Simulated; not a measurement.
# MoGe (triplet): PBE, BLYP, r2SCAN, B97M-V, PBE0 over vertical spin and charge gaps, def2-QZVPP

Aim: run MoGe (triplet) with these functionals over vertical spin and charge gaps, and hold them against the top wave-function level at the same points.

The runs use an electronic-structure code, Gaussian basis; def2-QZVPP, all electrons in the functionals.

To be run: PBE, BLYP, r2SCAN, B97M-V, PBE0, at charge 0, triplet; charge 0, singlet; charge 0, quintet; charge 1, doublet; charge 1, quartet.

10 further runs of the same task are left out: 10 set aside as unsound or not needed. Runs told in other sessions of the task aren't counted.

## (1) The system

The geometry is a PBE0/def2-TZVP stationary point (not a proven minimum). No spin-orbit coupling is included. Elements past krypton take def2 core potentials. The filled d shell of Ge may be among the frozen orbitals whatever the setting's name suggests.

2 atoms, charge 0, spin multiplicity 3.

Atoms are counted from 1 here; the program's logs count them from 0.

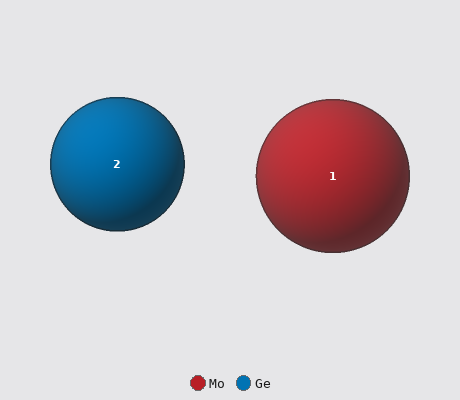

The geometry (molybdenum red, germanium blue); atoms are numbered from 1 in the order of the file.

No dispersion term is added; B97M-V holds VV10 nonlocal correlation.

The geometry shown and the zero of energy belong to the point charge 0, triplet. The yardstick, RCCSD(T), and other wave-function levels (R restricted, U unrestricted, valence and pair active spaces) come from earlier runs.

## (2) PBE, charge 0, triplet

The input, in.yaml:

```yaml
crystal:
  periodic: [false, false, false]
  atoms:
    - {symbol: Mo, position_ang: [0.000000, 0.000000, 0.000000]}
    - {symbol: Ge, position_ang: [0.000000, 0.000000, 2.316000]}
basis:
  gaussian: {orbitals: "def2-QZVPP.json"}
magnetization: {spin_polarized: true, initial_magnetization: 2}
hamiltonian: {xc: {name: PBE}}
output: {orbitals: {seedname: orbitals}}
```

The run is started by

```bash
> dft run in.yaml --threads 2 --pin off --events-out ev --progress --plain --max-ram 24576MiB --backend cuda --devices 0, --max-vram 18GiB
```

Log:

```text
Functional definition: PBE
  name "PBE"
  cite "Perdew, Burke & Ernzerhof, Phys. Rev. Lett. 77, 3865 (1996) doi:10.1103/PhysRevLett.77.3865"
  parent pbe
  parameter kappa = 0.804
  parameter beta = 0.06672455060314922
  exchange = pbe_x(kappa = kappa, mu = beta*pi^2/3)
  correlation = pbe_c(beta = beta)
885 factors; their error is unknown
mean field evaluation 1: about -58347.5931 eV, gradient 6.1e1 eV
mean field evaluation 2: about -58195.6131 eV, gradient 1.3e2 eV
mean field evaluation 4: about -58358.5420 eV, gradient 3.3e1 eV
mean field evaluation 8: about -58364.0285 eV, gradient 6.0e0 eV
mean field evaluation 16: about -58364.2592 eV, gradient 1.4e-1 eV
mean field evaluation 32: about -58364.2513 eV, gradient 8.3e-6 eV
mean field evaluation 64: about -58364.2539 eV, gradient 9.5e-1 eV
mean field evaluation 96: about -58364.2497 eV, gradient 1.1e0 eV
mean field evaluation 128: about -58364.2513 eV, gradient 1.0e-3 eV
mean field evaluation 160: about -58364.0716 eV, gradient 2.8e-6 eV
mean field evaluation 192: about -58364.2513 eV, gradient 7.0e-3 eV
mean field evaluation 224: about -58364.1752 eV, gradient 2.1e0 eV
mean field evaluation 256: about -58361.4348 eV, gradient 1.2e1 eV
mean field evaluation 288: about -58364.0067 eV, gradient 6.9e-1 eV
mean field evaluation 320: about -58363.6305 eV, gradient 1.6e0 eV
mean field -58364.25130298 eV, -2144.8466746740 hartree, gradient 8.3e-6 eV, S^2 2.969810; 17 other end points of the search recorded, 0 dependent functions left out
reference -58364.25134316 eV, -2144.8466761506 hartree; 24, 22 occupied and 146, 148 virtual orbitals, 885 factors
Total energy: -58364.25134316 eV, -2144.8466761506 hartree
```

It took 25 s on 1 × H100 (card shared with other runs) with 2 threads of AMD EPYC 7R13, shared host; peak host memory 0.86 GiB.

From the report: ⟨S²⟩ of the determinant 2.970 (pure triplet: 2.00). The determinant of PBE (⟨S²⟩ 2.97) is far from a pure spin state, so its energy mixes those of several spin states; that is harmless only where they are near-degenerate.

## (3) PBE, charge 0, singlet

Changes to in.yaml since step 2:

```diff
@@ -7,3 +7,3 @@
   gaussian: {orbitals: "def2-QZVPP.json"}
-magnetization: {spin_polarized: true, initial_magnetization: 2}
+magnetization: {spin_polarized: true, initial_magnetization: 0}
 hamiltonian: {xc: {name: PBE}}
```

Launched as before.

Log, cut to the lines that bear on the results:

```text
Functional definition: PBE
  name "PBE"
  cite "Perdew, Burke & Ernzerhof, Phys. Rev. Lett. 77, 3865 (1996) doi:10.1103/PhysRevLett.77.3865"
  parent pbe
[...]
885 factors; their error is unknown
[...]
mean field -58363.87816263 eV, -2144.8329620192 hartree, gradient 4.0e-6 eV, S^2 1.510335; 28 other end points of the search recorded, 0 dependent functions left out
reference -58363.87819946 eV, -2144.8329633725 hartree; 23, 23 occupied and 147, 147 virtual orbitals, 885 factors
Total energy: -58363.87819946 eV, -2144.8329633725 hartree
```

Run time: 22 s. Hardware: 1 × H100 (card shared with other runs) with 2 threads of AMD EPYC 7R13, shared host; peak host memory 0.87 GiB.

From the report: ⟨S²⟩ of the determinant 1.510 (pure singlet: 0.00). The determinant of PBE (⟨S²⟩ 1.51) is far from a pure spin state, so its energy mixes those of several spin states; that is harmless only where they are near-degenerate.

From charge 0, triplet: +36.0 kJ/mol.

## (4) PBE, charge 0, quintet

Changes to in.yaml since step 3:

```diff
@@ -7,3 +7,3 @@
   gaussian: {orbitals: "def2-QZVPP.json"}
-magnetization: {spin_polarized: true, initial_magnetization: 0}
+magnetization: {spin_polarized: true, initial_magnetization: 4}
 hamiltonian: {xc: {name: PBE}}
```

The command is unchanged.

Log, cut to the lines that bear on the results:

```text
Functional definition: PBE
  name "PBE"
  cite "Perdew, Burke & Ernzerhof, Phys. Rev. Lett. 77, 3865 (1996) doi:10.1103/PhysRevLett.77.3865"
  parent pbe
[...]
885 factors; their error is unknown
[...]
mean field -58364.65593757 eV, -2144.8615447210 hartree, gradient 4.8e-6 eV, S^2 6.200147; 11 other end points of the search recorded, 0 dependent functions left out
reference -58364.65597673 eV, -2144.8615461602 hartree; 25, 21 occupied and 145, 149 virtual orbitals, 885 factors
Total energy: -58364.65597673 eV, -2144.8615461602 hartree
```

It took 11 s on 1 × H100 (card shared with other runs) with 2 threads of AMD EPYC 7R13, shared host; peak host memory 0.85 GiB.

From the report: ⟨S²⟩ of the determinant 6.200 (pure quintet: 6.00).

From charge 0, triplet: -39.0 kJ/mol.

## (5) PBE, charge 1, doublet

Changes to in.yaml since step 4:

```diff
@@ -7,3 +7,4 @@
   gaussian: {orbitals: "def2-QZVPP.json"}
-magnetization: {spin_polarized: true, initial_magnetization: 4}
+total_charge: 1
+magnetization: {spin_polarized: true, initial_magnetization: 1}
 hamiltonian: {xc: {name: PBE}}
```

The command is unchanged.

Log, cut to the lines that bear on the results:

```text
Functional definition: PBE
  name "PBE"
  cite "Perdew, Burke & Ernzerhof, Phys. Rev. Lett. 77, 3865 (1996) doi:10.1103/PhysRevLett.77.3865"
  parent pbe
[...]
885 factors; their error is unknown
[...]
mean field -58356.86218271 eV, -2144.5751295125 hartree, gradient 2.7e-6 eV, S^2 1.899484; 31 other end points of the search recorded, 0 dependent functions left out
reference -58356.86221916 eV, -2144.5751308521 hartree; 23, 22 occupied and 147, 148 virtual orbitals, 885 factors
Total energy: -58356.86221916 eV, -2144.5751308521 hartree
```

Wall time 20 s (1 × H100 (card shared with other runs) with 2 threads of AMD EPYC 7R13, shared host); peak host memory 0.88 GiB.

From the report: ⟨S²⟩ of the determinant 1.899 (pure doublet: 0.75). The determinant of PBE (⟨S²⟩ 1.90) is far from a pure spin state, so its energy mixes those of several spin states; that is harmless only where they are near-degenerate.

From charge 0, triplet: +712.9 kJ/mol.

## (6) PBE, charge 1, quartet

Changes to in.yaml since step 5:

```diff
@@ -8,3 +8,3 @@
 total_charge: 1
-magnetization: {spin_polarized: true, initial_magnetization: 1}
+magnetization: {spin_polarized: true, initial_magnetization: 3}
 hamiltonian: {xc: {name: PBE}}
```

Same command.

Log, cut to the lines that bear on the results:

```text
Functional definition: PBE
  name "PBE"
  cite "Perdew, Burke & Ernzerhof, Phys. Rev. Lett. 77, 3865 (1996) doi:10.1103/PhysRevLett.77.3865"
  parent pbe
[...]
885 factors; their error is unknown
[...]
mean field -58357.27523759 eV, -2144.5903089995 hartree, gradient 4.8e-6 eV, S^2 4.162945; 7 other end points of the search recorded, 0 dependent functions left out
reference -58357.27527391 eV, -2144.5903103344 hartree; 24, 21 occupied and 146, 149 virtual orbitals, 885 factors
Total energy: -58357.27527391 eV, -2144.5903103344 hartree
```

Wall time 11 s (1 × H100 (card shared with other runs) with 2 threads of AMD EPYC 7R13, shared host); peak host memory 0.85 GiB.

From the report: ⟨S²⟩ of the determinant 4.163 (pure quartet: 3.75).

From charge 0, triplet: +673.1 kJ/mol.

## (7) BLYP, charge 0, triplet

The input, in.yaml:

```yaml
crystal:
  periodic: [false, false, false]
  atoms:
    - {symbol: Mo, position_ang: [0.000000, 0.000000, 0.000000]}
    - {symbol: Ge, position_ang: [0.000000, 0.000000, 2.316000]}
basis:
  gaussian: {orbitals: "def2-QZVPP.json"}
magnetization: {spin_polarized: true, initial_magnetization: 2}
hamiltonian: {xc: {name: BLYP}}
```

Same command.

Log, cut to the lines that bear on the results:

```text
Functional definition: BLYP
  name "BLYP"
  cite "Becke, Phys. Rev. A 38, 3098 (1988) doi:10.1103/PhysRevA.38.3098"
  cite "Lee, Yang & Parr, Phys. Rev. B 37, 785 (1988) doi:10.1103/PhysRevB.37.785"
[...]
885 factors; their error is unknown
[...]
mean field -58373.30831000 eV, -2145.1795135431 hartree, gradient 3.5e-6 eV, S^2 2.641946; 20 other end points of the search recorded, 0 dependent functions left out
reference -58373.30855678 eV, -2145.1795226119 hartree; 24, 22 occupied and 146, 148 virtual orbitals, 885 factors
Total energy: -58373.30855678 eV, -2145.1795226119 hartree
```

Run time: 12 s. Hardware: 1 × H100 (card shared with other runs) with 2 threads of AMD EPYC 7R13, shared host; peak host memory 0.86 GiB.

From the report: ⟨S²⟩ of the determinant 2.642 (pure triplet: 2.00). The determinant of BLYP (⟨S²⟩ 2.64) is far from a pure spin state, so its energy mixes those of several spin states; that is harmless only where they are near-degenerate.

## (8) BLYP, charge 0, singlet

Changes to in.yaml since step 7:

```diff
@@ -7,3 +7,3 @@
   gaussian: {orbitals: "def2-QZVPP.json"}
-magnetization: {spin_polarized: true, initial_magnetization: 2}
+magnetization: {spin_polarized: true, initial_magnetization: 0}
 hamiltonian: {xc: {name: BLYP}}
```

Same command.

Log, cut to the lines that bear on the results:

```text
Functional definition: BLYP
  name "BLYP"
  cite "Becke, Phys. Rev. A 38, 3098 (1988) doi:10.1103/PhysRevA.38.3098"
  cite "Lee, Yang & Parr, Phys. Rev. B 37, 785 (1988) doi:10.1103/PhysRevB.37.785"
[...]
885 factors; their error is unknown
[...]
mean field -58373.05769963 eV, -2145.1703037819 hartree, gradient 2.6e-6 eV, S^2 1.451570; 29 other end points of the search recorded, 0 dependent functions left out
reference -58373.05794511 eV, -2145.1703128029 hartree; 23, 23 occupied and 147, 147 virtual orbitals, 885 factors
Total energy: -58373.05794511 eV, -2145.1703128029 hartree
```

Run time: 26 s. Hardware: 1 × H100 (card shared with other runs) with 2 threads of AMD EPYC 7R13, shared host; peak host memory 0.88 GiB.

From the report: ⟨S²⟩ of the determinant 1.452 (pure singlet: 0.00). The determinant of BLYP (⟨S²⟩ 1.45) is far from a pure spin state, so its energy mixes those of several spin states; that is harmless only where they are near-degenerate.

From charge 0, triplet: +24.2 kJ/mol.

## (9) BLYP, charge 0, quintet

Changes to in.yaml since step 8:

```diff
@@ -7,3 +7,3 @@
   gaussian: {orbitals: "def2-QZVPP.json"}
-magnetization: {spin_polarized: true, initial_magnetization: 0}
+magnetization: {spin_polarized: true, initial_magnetization: 4}
 hamiltonian: {xc: {name: BLYP}}
```

Launched as before.

Log, cut to the lines that bear on the results:

```text
Functional definition: BLYP
  name "BLYP"
  cite "Becke, Phys. Rev. A 38, 3098 (1988) doi:10.1103/PhysRevA.38.3098"
  cite "Lee, Yang & Parr, Phys. Rev. B 37, 785 (1988) doi:10.1103/PhysRevB.37.785"
[...]
885 factors; their error is unknown
[...]
mean field -58373.59483909 eV, -2145.1900432928 hartree, gradient 5.4e-6 eV, S^2 6.129128; 11 other end points of the search recorded, 0 dependent functions left out
reference -58373.59508634 eV, -2145.1900523791 hartree; 25, 21 occupied and 145, 149 virtual orbitals, 885 factors
Total energy: -58373.59508634 eV, -2145.1900523791 hartree
```

Wall time 10 s (1 × H100 (card shared with other runs) with 2 threads of AMD EPYC 7R13, shared host); peak host memory 0.85 GiB.

From the report: ⟨S²⟩ of the determinant 6.129 (pure quintet: 6.00).

From charge 0, triplet: -27.6 kJ/mol.

## (10) BLYP, charge 1, doublet

Changes to in.yaml since step 9:

```diff
@@ -7,3 +7,4 @@
   gaussian: {orbitals: "def2-QZVPP.json"}
-magnetization: {spin_polarized: true, initial_magnetization: 4}
+total_charge: 1
+magnetization: {spin_polarized: true, initial_magnetization: 1}
 hamiltonian: {xc: {name: BLYP}}
```

Launched as before.

Log, cut to the lines that bear on the results:

```text
Functional definition: BLYP
  name "BLYP"
  cite "Becke, Phys. Rev. A 38, 3098 (1988) doi:10.1103/PhysRevA.38.3098"
  cite "Lee, Yang & Parr, Phys. Rev. B 37, 785 (1988) doi:10.1103/PhysRevB.37.785"
[...]
885 factors; their error is unknown
[...]
mean field -58366.10911981 eV, -2144.9149481835 hartree, gradient 2.7e-6 eV, S^2 1.849259; 36 other end points of the search recorded, 0 dependent functions left out
reference -58366.10937276 eV, -2144.9149574792 hartree; 23, 22 occupied and 147, 148 virtual orbitals, 885 factors
Total energy: -58366.10937276 eV, -2144.9149574792 hartree
```

It took 23 s on 1 × H100 (card shared with other runs) with 2 threads of AMD EPYC 7R13, shared host; peak host memory 0.88 GiB.

From the report: ⟨S²⟩ of the determinant 1.849 (pure doublet: 0.75). The determinant of BLYP (⟨S²⟩ 1.85) is far from a pure spin state, so its energy mixes those of several spin states; that is harmless only where they are near-degenerate.

From charge 0, triplet: +694.6 kJ/mol.

## (11) BLYP, charge 1, quartet

Changes to in.yaml since step 10:

```diff
@@ -8,3 +8,3 @@
 total_charge: 1
-magnetization: {spin_polarized: true, initial_magnetization: 1}
+magnetization: {spin_polarized: true, initial_magnetization: 3}
 hamiltonian: {xc: {name: BLYP}}
```

Launched as before.

Log, cut to the lines that bear on the results:

```text
Functional definition: BLYP
  name "BLYP"
  cite "Becke, Phys. Rev. A 38, 3098 (1988) doi:10.1103/PhysRevA.38.3098"
  cite "Lee, Yang & Parr, Phys. Rev. B 37, 785 (1988) doi:10.1103/PhysRevB.37.785"
[...]
885 factors; their error is unknown
[...]
mean field -58366.39786573 eV, -2144.9255594003 hartree, gradient 5.0e-6 eV, S^2 4.100262; 8 other end points of the search recorded, 0 dependent functions left out
reference -58366.39811950 eV, -2144.9255687260 hartree; 24, 21 occupied and 146, 149 virtual orbitals, 885 factors
Total energy: -58366.39811950 eV, -2144.9255687260 hartree
```

It took 8 s on 1 × H100 (card shared with other runs) with 2 threads of AMD EPYC 7R13, shared host; peak host memory 0.85 GiB.

From the report: ⟨S²⟩ of the determinant 4.100 (pure quartet: 3.75).

From charge 0, triplet: +666.8 kJ/mol.

## (12) r2SCAN, charge 0, triplet

The input, in.yaml:

```yaml
crystal:
  periodic: [false, false, false]
  atoms:
    - {symbol: Mo, position_ang: [0.000000, 0.000000, 0.000000]}
    - {symbol: Ge, position_ang: [0.000000, 0.000000, 2.316000]}
basis:
  gaussian: {orbitals: "def2-QZVPP.json"}
magnetization: {spin_polarized: true, initial_magnetization: 2}
hamiltonian: {xc: {name: r2SCAN}}
```

Same command.

Log, cut to the lines that bear on the results:

```text
Functional definition: r2SCAN
  name "r2SCAN"
  cite "Furness, Kaplan, Ning, Perdew & Sun, J. Phys. Chem. Lett. 11, 8208 (2020) doi:10.1021/acs.jpclett.0c02405"
  cite "Furness, Kaplan, Ning, Perdew & Sun, J. Phys. Chem. Lett. 11, 9248 (2020) doi:10.1021/acs.jpclett.0c03077"
  parent r2scan
[...]
885 factors; their error is unknown
[...]
mean field -58372.61021098 eV, -2145.1538588771 hartree, gradient 1.2e-5 eV, S^2 3.788402; 20 other end points of the search recorded, 0 dependent functions left out
reference -58372.61023130 eV, -2145.1538596239 hartree; 24, 22 occupied and 146, 148 virtual orbitals, 885 factors
Total energy: -58372.61023130 eV, -2145.1538596239 hartree
```

Run time: 15 s. Hardware: 1 × H100 (card shared with other runs) with 2 threads of AMD EPYC 7R13, shared host; peak host memory 0.9 GiB.

From the report: ⟨S²⟩ of the determinant 3.788 (pure triplet: 2.00). The determinant of r2SCAN (⟨S²⟩ 3.79) is far from a pure spin state, so its energy mixes those of several spin states; that is harmless only where they are near-degenerate.

## (13) r2SCAN, charge 0, singlet

Changes to in.yaml since step 12:

```diff
@@ -7,3 +7,3 @@
   gaussian: {orbitals: "def2-QZVPP.json"}
-magnetization: {spin_polarized: true, initial_magnetization: 2}
+magnetization: {spin_polarized: true, initial_magnetization: 0}
 hamiltonian: {xc: {name: r2SCAN}}
```

Same command.

Log, cut to the lines that bear on the results:

```text
Functional definition: r2SCAN
  name "r2SCAN"
  cite "Furness, Kaplan, Ning, Perdew & Sun, J. Phys. Chem. Lett. 11, 8208 (2020) doi:10.1021/acs.jpclett.0c02405"
  cite "Furness, Kaplan, Ning, Perdew & Sun, J. Phys. Chem. Lett. 11, 9248 (2020) doi:10.1021/acs.jpclett.0c03077"
  parent r2scan
[...]
885 factors; their error is unknown
[...]
mean field -58372.01711603 eV, -2145.1320630398 hartree, gradient 2.9e-6 eV, S^2 1.696771; 6 other end points of the search recorded, 0 dependent functions left out
reference -58372.01713817 eV, -2145.1320638533 hartree; 23, 23 occupied and 147, 147 virtual orbitals, 885 factors
Total energy: -58372.01713817 eV, -2145.1320638533 hartree
```

It took 30 s on 1 × H100 (card shared with other runs) with 2 threads of AMD EPYC 7R13, shared host; peak host memory 0.89 GiB.

From the report: ⟨S²⟩ of the determinant 1.697 (pure singlet: 0.00). The determinant of r2SCAN (⟨S²⟩ 1.70) is far from a pure spin state, so its energy mixes those of several spin states; that is harmless only where they are near-degenerate.

From charge 0, triplet: +57.2 kJ/mol.

## (14) r2SCAN, charge 0, quintet

Changes to in.yaml since step 13:

```diff
@@ -7,3 +7,3 @@
   gaussian: {orbitals: "def2-QZVPP.json"}
-magnetization: {spin_polarized: true, initial_magnetization: 0}
+magnetization: {spin_polarized: true, initial_magnetization: 4}
 hamiltonian: {xc: {name: r2SCAN}}
```

Same command.

Log, cut to the lines that bear on the results:

```text
Functional definition: r2SCAN
  name "r2SCAN"
  cite "Furness, Kaplan, Ning, Perdew & Sun, J. Phys. Chem. Lett. 11, 8208 (2020) doi:10.1021/acs.jpclett.0c02405"
  cite "Furness, Kaplan, Ning, Perdew & Sun, J. Phys. Chem. Lett. 11, 9248 (2020) doi:10.1021/acs.jpclett.0c03077"
  parent r2scan
[...]
885 factors; their error is unknown
[...]
mean field -58373.12063556 eV, -2145.1726166346 hartree, gradient 1.6e-6 eV, S^2 6.639677; 19 other end points of the search recorded, 0 dependent functions left out
reference -58373.12065698 eV, -2145.1726174216 hartree; 25, 21 occupied and 145, 149 virtual orbitals, 885 factors
Total energy: -58373.12065698 eV, -2145.1726174216 hartree
```

It took 14 s on 1 × H100 (card shared with other runs) with 2 threads of AMD EPYC 7R13, shared host; peak host memory 0.89 GiB.

From the report: ⟨S²⟩ of the determinant 6.640 (pure quintet: 6.00). The determinant of r2SCAN (⟨S²⟩ 6.64) is far from a pure spin state, so its energy mixes those of several spin states; that is harmless only where they are near-degenerate.

From charge 0, triplet: -49.2 kJ/mol.

## (15) r2SCAN, charge 1, doublet

Changes to in.yaml since step 14:

```diff
@@ -7,3 +7,4 @@
   gaussian: {orbitals: "def2-QZVPP.json"}
-magnetization: {spin_polarized: true, initial_magnetization: 4}
+total_charge: 1
+magnetization: {spin_polarized: true, initial_magnetization: 1}
 hamiltonian: {xc: {name: r2SCAN}}
```

Launched as before.

Log, cut to the lines that bear on the results:

```text
Functional definition: r2SCAN
  name "r2SCAN"
  cite "Furness, Kaplan, Ning, Perdew & Sun, J. Phys. Chem. Lett. 11, 8208 (2020) doi:10.1021/acs.jpclett.0c02405"
  cite "Furness, Kaplan, Ning, Perdew & Sun, J. Phys. Chem. Lett. 11, 9248 (2020) doi:10.1021/acs.jpclett.0c03077"
  parent r2scan
[...]
885 factors; their error is unknown
[...]
mean field -58365.11153333 eV, -2144.8782875565 hartree, gradient 3.1e-6 eV, S^2 2.146766; 30 other end points of the search recorded, 0 dependent functions left out
reference -58365.11155095 eV, -2144.8782882038 hartree; 23, 22 occupied and 147, 148 virtual orbitals, 885 factors
Total energy: -58365.11155095 eV, -2144.8782882038 hartree
```

Run time: 28 s. Hardware: 1 × H100 (card shared with other runs) with 2 threads of AMD EPYC 7R13, shared host; peak host memory 0.9 GiB.

From the report: ⟨S²⟩ of the determinant 2.147 (pure doublet: 0.75). The determinant of r2SCAN (⟨S²⟩ 2.15) is far from a pure spin state, so its energy mixes those of several spin states; that is harmless only where they are near-degenerate.

From charge 0, triplet: +723.5 kJ/mol.

## (16) r2SCAN, charge 1, quartet

Changes to in.yaml since step 15:

```diff
@@ -8,3 +8,3 @@
 total_charge: 1
-magnetization: {spin_polarized: true, initial_magnetization: 1}
+magnetization: {spin_polarized: true, initial_magnetization: 3}
 hamiltonian: {xc: {name: r2SCAN}}
```

Same command.

Log, cut to the lines that bear on the results:

```text
Functional definition: r2SCAN
  name "r2SCAN"
  cite "Furness, Kaplan, Ning, Perdew & Sun, J. Phys. Chem. Lett. 11, 8208 (2020) doi:10.1021/acs.jpclett.0c02405"
  cite "Furness, Kaplan, Ning, Perdew & Sun, J. Phys. Chem. Lett. 11, 9248 (2020) doi:10.1021/acs.jpclett.0c03077"
  parent r2scan
[...]
885 factors; their error is unknown
[...]
mean field -58365.62645832 eV, -2144.8972107009 hartree, gradient 3.4e-6 eV, S^2 4.516166; 25 other end points of the search recorded, 0 dependent functions left out
reference -58365.62647522 eV, -2144.8972113218 hartree; 24, 21 occupied and 146, 149 virtual orbitals, 885 factors
Total energy: -58365.62647522 eV, -2144.8972113218 hartree
```

It took 26 s on 1 × H100 (card shared with other runs) with 2 threads of AMD EPYC 7R13, shared host; peak host memory 0.88 GiB.

From the report: ⟨S²⟩ of the determinant 4.516 (pure quartet: 3.75). The determinant of r2SCAN (⟨S²⟩ 4.52) is far from a pure spin state, so its energy mixes those of several spin states; that is harmless only where they are near-degenerate.

From charge 0, triplet: +673.8 kJ/mol.

(Part 1 of 2 ends here.)
